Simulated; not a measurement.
# CsNa6: from a guess to a relaxed structure, part 2 of 4

Where does this trial cell of CsNa6 go when cell and atoms are let free?

DFT PBE, scalar-relativistic, plane waves, PAW. The steps go on from the part before.

## (3) Rough relaxation on the coarse mesh

input.yaml reads:

```yaml
crystal:
  lattice:
    - [5.45399099, 0.0, 0.0]
    - [0.0, 5.45399099, 0.0]
    - [0.0, 0.0, 5.45399099]
  atoms:
    - { symbol: Cs, position: [0.0, 0.0, 0.0] }
    - { symbol: Na, position: [0.80012184, 0.5, 0.5] }
    - { symbol: Na, position: [0.19987816, 0.5, 0.5] }
    - { symbol: Na, position: [0.5, 0.5, 0.80012184] }
    - { symbol: Na, position: [0.5, 0.5, 0.19987816] }
    - { symbol: Na, position: [0.5, 0.19987816, 0.5] }
    - { symbol: Na, position: [0.5, 0.80012184, 0.5] }
basis:
  ecutwfc: 420
kpoints:
  mp_grid: { grid: [4, 4, 4] }
hamiltonian:
  xc: pbe
scf:
  occupations: { method: gaussian, width: 0.1 }
  lower_state_search: "off"
output:
  forces: true
  stress: true
  eigenvalues: true
relax:
  adjacent_minimum: "off"
  f_tol: 0.04
  max_steps: 70
  cell: { stress_tol: 0.4 }
```

The run is started by

```console
$ dft run input.yaml --threads 1 --pin off --max-ram 2048MiB --backend cpu --events-out ev --progress --plain --runs-dir out
```

Standard output:

```text
Warning: RAYON_NUM_THREADS=1 ignored (pool sized by the plan → 1); use --threads N
Engine: dft, x86_64-unknown-linux-gnu
Pseudopotentials: kind: paw
Pseudopotential: Cs, paw, valence charge 9, recommended cutoff 420 eV (normal), Cs.paw
Pseudopotential: Na, paw, valence charge 9, recommended cutoff 420 eV (normal), Na.paw
Functional definition: PBE
  parameter kappa = 0.804
  parameter beta = 0.06672455060314922
  exchange = pbe_x(kappa = kappa, mu = beta*pi^2/3)
  correlation = pbe_c(beta = beta)
Crystal: 7 atoms, lattice volume = 162.235 Å³
Basis set: ecut = 420 eV, 3191 PW (Γ), exchange–correlation on 80×80×80 points (8 copies of the dense FFT grid, shifted against one another)
Bands: 39, of which v1, the nominal top of the filled ones, is band 32 counted from 1 (31 counted from 0)
Symmetry: 48 space group operations
Space group: Pm-3m (ITA 221), of the structure as read, at distance tolerance 5.5e-5 Å
k-points: 10 of 64
Non-local potential: Cs, projectors of the file, l = 0: 3, l = 1: 2, l = 2: 2, l = 3: 2
Non-local potential: Na, projectors of the file, l = 0: 3, l = 1: 2, l = 2: 1
PAW form: soft (Blöchl's): semilocal exchange-correlation on the pseudo side does not see the compensation charge
PAW one-centre angular grid: Cs, 194 points (default); XC on 64 Gauss nodes
PAW one-centre angular grid: Na, 110 points (default); XC on 64 Gauss nodes
Initial density: superposition of atomic densities (neutral atoms: chi_scale 0, normalization atom), corrected by the library's trained network
Initial wavefunctions: pseudopotential atomic-orbital guess
Functional: x = pbe(κ = 0.804, μ = 0.2195149727645171), c = pbe(β = 0.06672455060314922)
SCF iter   1: F=—  HF=-14576.945803 eV  |F-HF|=—  |Δ(HF+E_count)|=         —  Δρ=6.58e-3  dr2=2.45e-1  ethr=1.77e-3  ⟨swp⟩=9.6  Hψ=1860  notcnv=0
preconditioner: auto → Kerker (q_TF=auto, 2.330 Å⁻¹)  [metal: Δε(μ)=0.057 eV  Ē_g=7.582 eV  σ=0.100 eV  W_gap=0.30  n_scr=32 (ndim 8)  ℏωp=10.5 eV  f_vac=0.000  D(μ)=3.86/eV (n_scr^D=26)]
SCF iter   2: F=—  HF=-14576.903611 eV  |F-HF|=—  |Δ(HF+E_count)|=   4.22e-2  Δρ=4.10e-3  dr2=1.11e-1  ethr=3.88e-4  ⟨swp⟩=1.5  Hψ=477  notcnv=0  defer=2
SCF iter   3: F=—  HF=-14576.874863 eV  |F-HF|=—  |Δ(HF+E_count)|=   2.87e-2  Δρ=1.52e-3  dr2=1.71e-2  ethr=1.77e-4  ⟨swp⟩=2.0  Hψ=454  notcnv=0  defer=2
SCF iter   4: F=—  HF=-14576.868961 eV  |F-HF|=—  |Δ(HF+E_count)|=   5.90e-3  Δρ=5.36e-4  dr2=1.08e-3  ethr=2.72e-5  ⟨swp⟩=2.0  Hψ=417  notcnv=0  defer=4
SCF iter   5: F=—  HF=-14576.868723 eV  |F-HF|=—  |Δ(HF+E_count)|=   2.37e-4  Δρ=1.91e-4  dr2=8.42e-5  ethr=1.71e-6  ⟨swp⟩=2.0  Hψ=412  notcnv=0  defer=4
SCF iter   6: F=—  HF=-14576.868239 eV  |F-HF|=—  |Δ(HF+E_count)|=   4.85e-4  Δρ=5.12e-5  dr2=7.76e-6  ethr=1.34e-7  ⟨swp⟩=2.0  Hψ=636  notcnv=0  defer=18
SCF iter   7: F=—  HF=-14576.868238 eV  |F-HF|=—  |Δ(HF+E_count)|=   1.13e-6  Δρ=1.30e-5  dr2=5.39e-7  ethr=1.23e-8  ⟨swp⟩=2.8  Hψ=682  notcnv=0  defer=18
SCF iter   8: F=-14576.868238 eV  HF=-14576.868238 eV  |F-HF|=2.11e-8  |Δ(HF+E_count)|=   1.37e-8  Δρ=3.95e-6  dr2=3.62e-8  ethr=1.59e-10  ⟨swp⟩=10.4  Hψ=1548  notcnv=0
SCF 1 converged in 8 iterations: F = -14576.868238 eV  dr2 = 3.62e-8
relax step   1: F+E_penalty+E_count = -14576.86823774 eV  Δ(F+E_penalty+E_count) = +0.000e0 eV  max|allowed force component| = 2.932e0 eV/Å  Δτ_max = 0.0000 Å  P = +24.848 GPa  Ω = 162.235 Å³  (8 SCF iters, dr2 threshold 1.00e-7 eV, accepted)
Crystal: 7 atoms, lattice volume = 187.147 Å³
Basis set: ecut = 420 eV, 3743 PW (Γ), exchange–correlation on 80×80×80 points (8 copies of the dense FFT grid, shifted against one another)
Initial density: handed on by an earlier stage of this run
Initial wavefunctions: those handed on with the density
iter 1 solved again at ethr=4.51e-5 eV; its pass at ethr=3.10e-3 eV (dr2=2.84e-2 eV) is discarded
SCF iter   1: F=—  HF=-14580.200354 eV  |F-HF|=—  |Δ(HF+E_count)|=         —  Δρ=2.73e-3  dr2=3.00e-2  ethr=4.51e-5  ⟨swp⟩=1.9  Hψ=1928  notcnv=0
preconditioner: auto → Resta (q_TF=auto, 2.276 Å⁻¹)  ε∞=2.7  [insulator: Δε(μ)=0.207 eV  Ē_g=7.403 eV  σ=0.100 eV  W_gap=0.65  n_scr=32 (ndim 8)  ℏωp=9.8 eV  f_vac=0.000  D(μ)=2.68/eV (n_scr^D=18)  ε∞_Penn≈2.7]
SCF iter   2: F=—  HF=-14580.191945 eV  |F-HF|=—  |Δ(HF+E_count)|=   8.41e-3  Δρ=1.65e-3  dr2=9.23e-3  ethr=4.51e-5  ⟨swp⟩=1.9  Hψ=406  notcnv=0
SCF iter   3: F=—  HF=-14580.189223 eV  |F-HF|=—  |Δ(HF+E_count)|=   2.72e-3  Δρ=3.21e-4  dr2=2.39e-4  ethr=1.46e-5  ⟨swp⟩=2.0  Hψ=457  notcnv=0
SCF iter   4: F=—  HF=-14580.188823 eV  |F-HF|=—  |Δ(HF+E_count)|=   3.99e-4  Δρ=9.38e-5  dr2=1.36e-5  ethr=3.79e-7  ⟨swp⟩=2.0  Hψ=651  notcnv=0
SCF iter   5: F=-14580.188828 eV  HF=-14580.188828 eV  |F-HF|=1.11e-7  |Δ(HF+E_count)|=   4.38e-6  Δρ=1.40e-5  dr2=3.21e-7  ethr=1.11e-9  ⟨swp⟩=4.7  Hψ=1770  notcnv=0
SCF 2 converged in 5 iterations: F = -14580.188828 eV  dr2 = 3.21e-7
relax step   2: F+E_penalty+E_count = -14580.18882777 eV  Δ(F+E_penalty+E_count) = -3.321e0 eV  max|allowed force component| = 2.088e0 eV/Å  Δτ_max = 0.0103 Å  P = +16.527 GPa  Ω = 187.147 Å³  energy of the carried Pulay correction = -1.169e-3 eV  (5 SCF iters, dr2 threshold 7.00e-7 eV, accepted)
Crystal: 7 atoms, lattice volume = 214.615 Å³
Basis set: ecut = 420 eV, 4169 PW (Γ), exchange–correlation on 80×80×80 points (8 copies of the dense FFT grid, shifted against one another)
iter 1 solved again at ethr=3.03e-5 eV; its pass at ethr=3.10e-3 eV (dr2=1.91e-2 eV) is discarded
SCF iter   1: F=—  HF=-14582.918533 eV  |F-HF|=—  |Δ(HF+E_count)|=         —  Δρ=2.50e-3  dr2=1.95e-2  ethr=3.03e-5  ⟨swp⟩=2.0  Hψ=2121  notcnv=0
preconditioner: auto → Resta (q_TF=auto, 2.224 Å⁻¹)  ε∞=4.6  [insulator: Δε(μ)=0.127 eV  Ē_g=3.523 eV  σ=0.100 eV  W_gap=0.57  n_scr=32 (ndim 8)  ℏωp=6.7 eV  f_vac=0.000  D(μ)=2.79/eV (n_scr^D=18)  ε∞_Penn≈4.6]
SCF iter   2: F=—  HF=-14582.913633 eV  |F-HF|=—  |Δ(HF+E_count)|=   4.90e-3  Δρ=1.55e-3  dr2=7.33e-3  ethr=3.03e-5  ⟨swp⟩=1.2  Hψ=425  notcnv=0
SCF iter   3: F=—  HF=-14582.911738 eV  |F-HF|=—  |Δ(HF+E_count)|=   1.89e-3  Δρ=2.72e-4  dr2=1.92e-4  ethr=1.16e-5  ⟨swp⟩=2.0  Hψ=458  notcnv=0
SCF iter   4: F=—  HF=-14582.911465 eV  |F-HF|=—  |Δ(HF+E_count)|=   2.73e-4  Δρ=8.73e-5  dr2=1.76e-5  ethr=3.04e-7  ⟨swp⟩=2.0  Hψ=702  notcnv=0
SCF iter   5: F=-14582.911470 eV  HF=-14582.911470 eV  |F-HF|=2.61e-7  |Δ(HF+E_count)|=   4.71e-6  Δρ=1.39e-5  dr2=6.81e-7  ethr=1.11e-9  ⟨swp⟩=4.9  Hψ=1769  notcnv=0
SCF 3 converged in 5 iterations: F = -14582.911470 eV  dr2 = 6.81e-7
relax step   3: F+E_penalty+E_count = -14582.91147012 eV  Δ(F+E_penalty+E_count) = -2.723e0 eV  max|allowed force component| = 7.225e-1 eV/Å  Δτ_max = 0.0537 Å  P = +10.249 GPa  Ω = 214.615 Å³  energy of the carried Pulay correction = -2.280e-3 eV  (5 SCF iters, dr2 threshold 7.00e-7 eV, accepted)
[... from here on, the SCF cycles and remarks between the steps are left out ...]
relax step   4: F+E_penalty+E_count = -14584.47006290 eV  Δ(F+E_penalty+E_count) = -1.559e0 eV  max|allowed force component| = 5.864e-2 eV/Å  Δτ_max = 0.0291 Å  P = +5.928 GPa  Ω = 244.494 Å³  energy of the carried Pulay correction = -3.322e-3 eV  (6 SCF iters, dr2 threshold 7.00e-7 eV, accepted)
relax step   5: F+E_penalty+E_count = -14585.28947927 eV  Δ(F+E_penalty+E_count) = -8.194e-1 eV  max|allowed force component| = 2.020e-1 eV/Å  Δτ_max = 0.0096 Å  P = +2.276 GPa  Ω = 277.031 Å³  energy of the carried Pulay correction = -4.301e-3 eV  (7 SCF iters, dr2 threshold 7.00e-7 eV, accepted)
relax step   6: F+E_penalty+E_count = -14585.45470522 eV  Δ(F+E_penalty+E_count) = -1.652e-1 eV  max|allowed force component| = 1.328e-1 eV/Å  Δτ_max = 0.0133 Å  P = -0.411 GPa  Ω = 302.600 Å³  energy of the carried Pulay correction = -4.978e-3 eV  (5 SCF iters, dr2 threshold 7.00e-7 eV, accepted)
relax step   7: F+E_penalty+E_count = -14585.46474150 eV  Δ(F+E_penalty+E_count) = -1.004e-2 eV  max|allowed force component| = 1.040e-2 eV/Å  Δτ_max = 0.0105 Å  P = +0.034 GPa  Ω = 298.891 Å³  energy of the carried Pulay correction = -4.884e-3 eV  (4 SCF iters, dr2 threshold 7.00e-7 eV, accepted)
relax step   8: F+E_penalty+E_count = -14586.20333682 eV  Δ(F+E_penalty+E_count) = -7.386e-1 eV  max|allowed force component| = 9.057e-3 eV/Å  Δτ_max = 0.0000 Å  P = +3.329 GPa  Ω = 298.891 Å³  stress off target by 3.33e0 GPa  SCF on the basis re-selected at this cell (its energy is not comparable with the rows above)  (8 SCF iters)
relax step   9: F+E_penalty+E_count = -14586.69635258 eV  Δ(F+E_penalty+E_count) = -4.930e-1 eV  max|allowed force component| = 8.537e-2 eV/Å  Δτ_max = 0.0010 Å  P = +2.306 GPa  Ω = 327.224 Å³  energy of the carried Pulay correction = -5.936e-4 eV  (5 SCF iters, dr2 threshold 7.00e-7 eV, accepted)
relax step  10: F+E_penalty+E_count = -14587.15349905 eV  Δ(F+E_penalty+E_count) = -4.571e-1 eV  max|allowed force component| = 4.211e-2 eV/Å  Δτ_max = 0.0158 Å  P = +1.325 GPa  Ω = 367.630 Å³  energy of the carried Pulay correction = -1.465e-3 eV  (5 SCF iters, dr2 threshold 7.00e-7 eV, accepted)
relax step  11: F+E_penalty+E_count = -14587.40148369 eV  Δ(F+E_penalty+E_count) = -2.480e-1 eV  max|allowed force component| = 9.428e-3 eV/Å  Δτ_max = 0.0150 Å  P = +0.554 GPa  Ω = 410.102 Å³  energy of the carried Pulay correction = -2.225e-3 eV  (5 SCF iters, dr2 threshold 7.00e-7 eV, accepted)
relax step  12: F+E_penalty+E_count = -14587.45892259 eV  Δ(F+E_penalty+E_count) = -5.744e-2 eV  max|allowed force component| = 2.542e-3 eV/Å  Δτ_max = 0.0104 Å  P = -0.048 GPa  Ω = 446.770 Å³  energy of the carried Pulay correction = -2.782e-3 eV  (5 SCF iters, dr2 threshold 7.00e-7 eV, accepted)
Basis set: ecut = 420 eV, 8733 PW (Γ), exchange–correlation on 108×108×108 points (8 copies of the dense FFT grid, shifted against one another)
iter 1 solved again at ethr=1.32e-5 eV; its pass at ethr=3.10e-3 eV (dr2=8.32e-3 eV) is discarded
SCF iter   1: F=—  HF=-14587.263128 eV  |F-HF|=—  |Δ(HF+E_count)|=         —  Δρ=1.47e-3  dr2=8.54e-3  ethr=1.32e-5  ⟨swp⟩=3.4  Hψ=2617  notcnv=0
preconditioner: auto → LDOS  [metal: Δε(μ)=0.077 eV  Ē_g=2.536 eV  σ=0.100 eV  W_gap=0.41  n_scr=56 (ndim 8)  ℏωp=4.6 eV  f_vac=0.107  D(μ)=4.14/eV (n_scr^D=18)  β→1.0]
SCF iter   2: F=—  HF=-14587.556832 eV  |F-HF|=—  |Δ(HF+E_count)|=   2.94e-1  Δρ=6.18e-4  dr2=4.58e-3  ethr=1.32e-5  ⟨swp⟩=3.1  Hψ=758  notcnv=0
SCF iter   3: F=—  HF=-14587.554040 eV  |F-HF|=—  |Δ(HF+E_count)|=   2.79e-3  Δρ=1.88e-4  dr2=1.11e-3  ethr=7.28e-6  ⟨swp⟩=3.0  Hψ=729  notcnv=0
SCF iter   4: F=—  HF=-14587.555216 eV  |F-HF|=—  |Δ(HF+E_count)|=   1.18e-3  Δρ=1.42e-4  dr2=6.65e-4  ethr=1.76e-6  ⟨swp⟩=1.0  Hψ=390  notcnv=0
SCF iter   5: F=—  HF=-14587.555349 eV  |F-HF|=—  |Δ(HF+E_count)|=   1.33e-4  Δρ=3.83e-5  dr2=5.82e-5  ethr=1.06e-6  ⟨swp⟩=2.0  Hψ=426  notcnv=0
SCF iter   6: F=—  HF=-14587.555294 eV  |F-HF|=—  |Δ(HF+E_count)|=   5.44e-5  Δρ=8.96e-6  dr2=2.48e-6  ethr=9.24e-8  ⟨swp⟩=2.1  Hψ=439  notcnv=0
SCF iter   7: F=—  HF=-14587.555419 eV  |F-HF|=—  |Δ(HF+E_count)|=   1.25e-4  Δρ=7.86e-7  dr2=1.20e-8  ethr=3.93e-9  ⟨swp⟩=2.0  Hψ=439  notcnv=0
SCF iter   8: F=-14587.555419 eV  HF=-14587.555419 eV  |F-HF|=3.82e-11  |Δ(HF+E_count)|=   2.60e-9  Δρ=1.32e-7  dr2=1.70e-10  ethr=7.11e-12  ⟨swp⟩=9.0  Hψ=1785  notcnv=0
SCF 13 converged in 8 iterations: F = -14587.555419 eV  dr2 = 1.70e-10
relax step  13: F+E_penalty+E_count = -14587.55541916 eV  Δ(F+E_penalty+E_count) = -9.650e-2 eV  max|allowed force component| = 2.987e-3 eV/Å  Δτ_max = 0.0000 Å  P = +0.359 GPa  Ω = 446.770 Å³  stress off target by 3.59e-1 GPa  SCF on the basis re-selected at this cell (its energy is not comparable with the rows above)  (8 SCF iters)
basis re-selected at this cell: Δ(F+E_penalty+E_count) = -9.650e-2 eV, ΔP = +0.406 GPa vs the last step (what re-selecting the basis moved, of the pressure what is left beyond the Pulay correction that the steps carried, after the strain that the cell walked since its last selection, with what the two solves' SCF thresholds leave and, on support functions, any second-order correction that the steps lacked; it is no measure of the basis error at this ecutwfc). The dense FFT grid was sized anew with the basis: this SCF ran on 54×54×54 points, the steps before it on 45×45×45, so part of this shift can come from that change (see relax.cell in the input reference). This SCF's stress stands 3.59e-1 GPa from its target on what of the cell is left free (relax.cell.stress_tol is 4.00e-1 GPa) and its largest allowed force component is 2.99e-3 eV/Å (relax.f_tol is 4.00e-2 eV/Å): within both
SCF converged after 8 iterations
Free energy (F): -14587.555419 eV
Harris-Foulkes:  -14587.555419 eV  (|F-HF|=3.82e-11)
Internal energy: -14587.537152 eV  (E = F + TS)
E sigma→0 (E₀):  -14587.546286 eV
Entropy (-TS):   -0.018267 eV (-2.610 meV/atom)
Fermi energy:    0.985912 eV
--- Per-component energies (eV) ---
  E_band       = -1619.304542
  E_kinetic    = 861.605191
  E_local      = -10995.095706  (includes V_loc(G=0)·N_el)
  E_nonlocal   = 721.314305
  E_hartree    = 4236.064181
  E_xc         = -401.922868
  E_vxc        = -418.803971  (∫ρ·V_xc dr)
  E_paw        = -6645.769560  (= ΣΔE_a)
  E_vpaw       = -260.453150  (= ΣTr[D̂ρ^β])
  E_aug_tail   = -0.000194  (compensation charges beyond the density's cutoff)
  E_ewald      = -2363.732501
  E_smearing   = -0.018267  (= −TS)
  E_closure    = 0.000000  (closes the sum)
  Σ components = -14587.555419   (vs F -14587.555419, Δ=0.00e0)
--- Forces (eV/Å), atoms counted from 1 ---
  atom   1  Cs     0.00000000     0.00000000     0.00000000
  atom   2  Na     0.00298748    -0.00000000    -0.00000000
  atom   3  Na    -0.00298748     0.00000000     0.00000000
  atom   4  Na     0.00000000    -0.00000000     0.00298748
  atom   5  Na    -0.00000000     0.00000000    -0.00298748
  atom   6  Na     0.00000000    -0.00298748     0.00000000
  atom   7  Na    -0.00000000     0.00298748    -0.00000000
  max |Σ_I F_I| component: 1.08e-17 eV/Å
--- Stress (GPa, compression-positive) ---
        0.358724      -0.000000       0.000000
       -0.000000       0.358724       0.000000
        0.000000       0.000000       0.358724
  P = ⅓ Tr σ = 0.3587 GPa (3.587 kbar)
--- Band table (eV; the first three rows and the last of 10) ---
  k-point 0: bands = ["-52.5713", "-52.5665", "-52.5665", "-52.5613", "-52.5613", "-52.5613", "-24.5835", "-24.5328", "-24.5328", "-24.4997", "-24.4997", "-24.4997", "-24.4923", "-24.4923", "-24.4923", "-24.4826", "-24.4826", "-24.4826", "-24.4595", "-24.4595", "-24.4595", "-24.4542", "-24.4542", "-24.4542", "-22.9913", "-9.7670", "-9.7670", "-9.7670", "-1.8345", "0.9526", "0.9526", "0.9625", "0.9625", "0.9625", "1.0392", "2.9410", "2.9410", "2.9410", "3.5259"]
  k-point 1: bands = ["-52.5709", "-52.5672", "-52.5665", "-52.5613", "-52.5613", "-52.5610", "-24.5792", "-24.5432", "-24.5328", "-24.4992", "-24.4992", "-24.4945", "-24.4945", "-24.4923", "-24.4913", "-24.4826", "-24.4797", "-24.4797", "-24.4615", "-24.4615", "-24.4595", "-24.4567", "-24.4533", "-24.4533", "-22.9913", "-9.7677", "-9.7670", "-9.7670", "-1.7070", "-0.0736", "1.0412", "1.0412", "1.0682", "1.1543", "2.2767", "2.4605", "2.4605", "2.5941", "2.9640"]
  k-point 2: bands = ["-52.5703", "-52.5681", "-52.5665", "-52.5613", "-52.5613", "-52.5607", "-24.5721", "-24.5544", "-24.5328", "-24.4980", "-24.4980", "-24.4969", "-24.4969", "-24.4923", "-24.4838", "-24.4826", "-24.4769", "-24.4769", "-24.4637", "-24.4637", "-24.4600", "-24.4595", "-24.4527", "-24.4527", "-22.9913", "-9.7683", "-9.7669", "-9.7669", "-1.5126", "-0.5786", "1.1453", "1.1453", "1.2437", "1.3732", "2.1267", "2.1451", "2.1451", "2.3843", "3.4117"]
  k-point 9: bands = ["-52.5681", "-52.5681", "-52.5681", "-52.5645", "-52.5597", "-52.5597", "-24.5538", "-24.5538", "-24.5538", "-24.5023", "-24.5023", "-24.5023", "-24.4998", "-24.4745", "-24.4745", "-24.4745", "-24.4726", "-24.4726", "-24.4726", "-24.4694", "-24.4694", "-24.4694", "-24.4483", "-24.4483", "-22.9913", "-9.7681", "-9.7681", "-9.7681", "-0.9050", "-0.0740", "-0.0740", "-0.0740", "1.1653", "1.1653", "1.1653", "1.8917", "4.0188", "4.0188", "4.0188"]
--- Relaxed structure (11 steps of the walk, 11 accepted, 2 SCFs on fresh bases) ---
  F+E_penalty+E_count = -14587.55541916 eV   max|allowed force component| = 2.987e-3 eV/Å   (the final SCF, on the basis selected at the relaxed cell)
  cell:  # Å, volume = 446.7700 Å³
    - [7.644715794541339, -3.081487911019578e-33, 4.3012435424648286e-33]
    - [-6.355568816477878e-33, 7.644715794541339, 9.62964972193618e-35]
    - [6.869150134981142e-33, 9.62964972193618e-35, 7.644715794541339]
  atoms:
    - { symbol: Cs, position: [9.087570547132782e-19, 3.1806496914964806e-19, 4.543785273566403e-20] }
    - { symbol: Na, position: [0.8068319962230749, 0.5, 0.5] }
    - { symbol: Na, position: [0.1931680037769248, 0.5, 0.5] }
    - { symbol: Na, position: [0.5, 0.5, 0.8068319962230749] }
    - { symbol: Na, position: [0.5, 0.5, 0.1931680037769248] }
    - { symbol: Na, position: [0.5, 0.1931680037769248, 0.5] }
    - { symbol: Na, position: [0.5, 0.8068319962230749, 0.5] }
```

Wall time 38 s (1 thread of Intel Xeon 6975P-C (Granite Rapids), shared host); peak memory 0.65 GiB.

Relaxation path:

```
step  energy from step 1 (eV/cell)  largest force component (eV/Å)  pressure (GPa)  volume (Å³)
   1                        0.0000                          2.9323           24.85       162.23
   2                       -3.3206                          2.0877           16.53       187.15
   3                       -6.0432                          0.7225           10.25       214.61
   4                       -7.6018                          0.0586            5.93       244.49
   5                       -8.4212                          0.2020            2.28       277.03
   6                       -8.5865                          0.1328           -0.41       302.60
   7                       -8.5965                          0.0104            0.03       298.89
   8                       -9.3351                          0.0091            3.33       298.89
   9                       -9.8281                          0.0854            2.31       327.22
  10                      -10.2853                          0.0421            1.33       367.63
  11                      -10.5332                          0.0094            0.55       410.10
  12                      -10.5907                          0.0025           -0.05       446.77
  13                      -10.6872                          0.0030            0.36       446.77
```

Step 1 is the start. Steps 8, 13 each repeat the geometry before them on a plane-wave basis chosen anew, so the energy can jump there without any move.

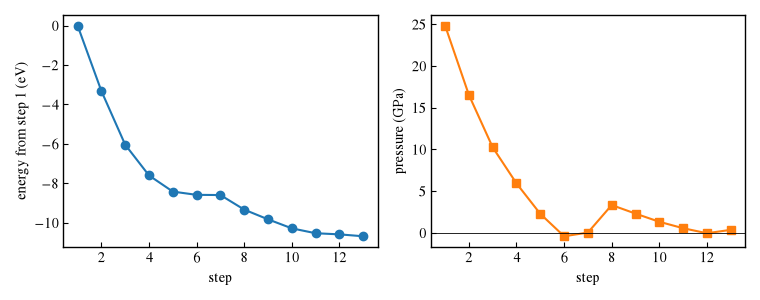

Energy and pressure along the relaxation.

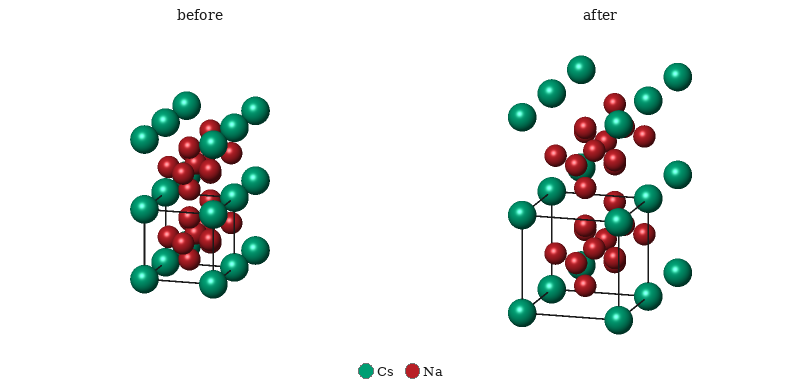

Before and after, at one scale.

|  | before | after | change |
| --- | --- | --- | --- |
| a (Å) | 5.454 | 7.645 | +40.2 % |
| b (Å) | 5.454 | 7.645 | +40.2 % |
| c (Å) | 5.454 | 7.645 | +40.2 % |
| volume (Å³/atom) | 23.18 | 63.82 | +175.4 % |
| shortest distance (Å) | 2.180 | 2.953 | +35.5 % |
| space group (0.01 Å) | Pm-3m | Pm-3m | same |

Forces and stress were held to the start's 48 operations: a distortion of lower symmetry was not tested.

[end of part 2 of 4]
